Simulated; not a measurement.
**Single-point calculation of GaBH$_{2}$SClF**

The run: single-point calculation of GaBH$_{2}$SClF. Method and program: RKS CAM-B3LYP/aug-cc-pVTZ.

Some settings of this run were made unusual or wrong on purpose. The geometry comes from this level: PBE0-D4/def2-TZVP.

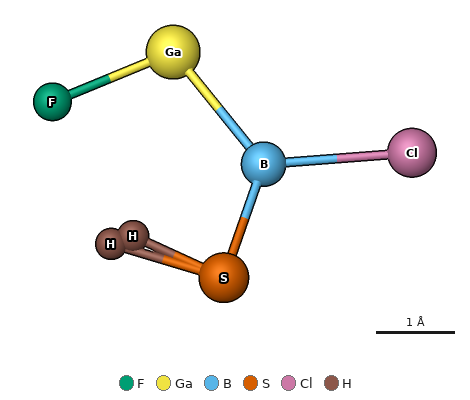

**Figure 1.** The input geometry (ball-and-stick view, seen at a tilt). Sticks mark near contacts.

The input
```yaml
crystal:
  periodic: [false, false, false]
  atoms:
    - {symbol: F, position_ang: [-0.018380, -1.567532, 1.122570]}
    - {symbol: Ga, position_ang: [-0.199762, 0.117599, 1.259246]}
    - {symbol: B, position_ang: [0.092751, 0.704002, -0.641181]}
    - {symbol: S, position_ang: [0.488981, -0.292016, -2.006195]}
    - {symbol: Cl, position_ang: [-0.121056, 2.555529, -1.101840]}
    - {symbol: H, position_ang: [0.620411, -1.207958, -1.113012]}
    - {symbol: H, position_ang: [0.620411, -1.507958, -1.113012]}
basis:
  gaussian: {orbitals: aug-cc-pVTZ, final_grid: {core_spheres: 20, valence_spheres: 16, degree: 47}}
hamiltonian: {xc: {name: CAM-B3LYP}}
```

Launched with:
```bash
dft run in.yaml --threads 4 --pin off --events-out ev --progress --plain --max-ram 10444MiB
```

The program's output
```
Functional definition: CAM-B3LYP
  name "CAM-B3LYP"
  cite "Yanai, Tew & Handy, Chem. Phys. Lett. 393, 51 (2004) doi:10.1016/j.cplett.2004.06.011"
  cite "Iikura, Tsuneda, Yanai & Hirao, J. Chem. Phys. 115, 3540 (2001) doi:10.1063/1.1383587"
  cite "Becke, Phys. Rev. A 38, 3098 (1988) doi:10.1103/PhysRevA.38.3098"
  cite "Lee, Yang & Parr, Phys. Rev. B 37, 785 (1988) doi:10.1103/PhysRevB.37.785"
  cite "Vosko, Wilk & Nusair, Can. J. Phys. 58, 1200 (1980) doi:10.1139/p80-159"
  parameter alpha = 0.19
  parameter beta = 0.46
  parameter omega = 0.33/bohr
  parameter ac = 0.81
  # Exact exchange under (alpha + beta erf(omega r))/r, Becke's under what is left of 1/r.
  exchange = (1 - alpha - beta)*b88_x + beta*b88_x_sr(omega) + alpha*exact_x + beta*exact_x_lr(omega)
  correlation = (1 - ac)*vwn5_c + ac*lyp_c
1756 factors; their error is unknown
524 factors; integrals over basis functions are off by at most 3.5e-5 eV
mean field evaluation 1: about -79142.3314 eV, gradient 5.5e1 eV
mean field evaluation 2: about -79130.1519 eV, gradient 9.6e1 eV
mean field evaluation 4: about -79149.7475 eV, gradient 7.0e0 eV
mean field evaluation 8: about -79149.8980 eV, gradient 2.5e-1 eV
mean field evaluation 16: about -79150.1078 eV, gradient 6.4e-4 eV
mean field -79150.10775595 eV, -2908.7128101613 hartree, gradient 8.5e-5 eV, S^2 0.000000; 0 other end points of the search recorded, 1 dependent functions left out
reference -79150.10789631 eV, -2908.7128153192 hartree; 40, 40 occupied and 256, 256 virtual orbitals, 1756 factors
Total energy: -79150.10789631 eV, -2908.7128153192 hartree
```

Outcome

- outcome: converged
- total energy: −79150.1079 eV
- SCF solution under orbital rotations: stable
- hardware: 4 threads of Arm Neoverse V2, 23 GiB of memory available, shared host
- wall time: 12 s (CPU time 46 s)
- peak memory: 1.1 GiB

A setting was made wrong on purpose: two atoms are placed far too close. The program still converged, but the numbers can't be taken as results for the intended system.
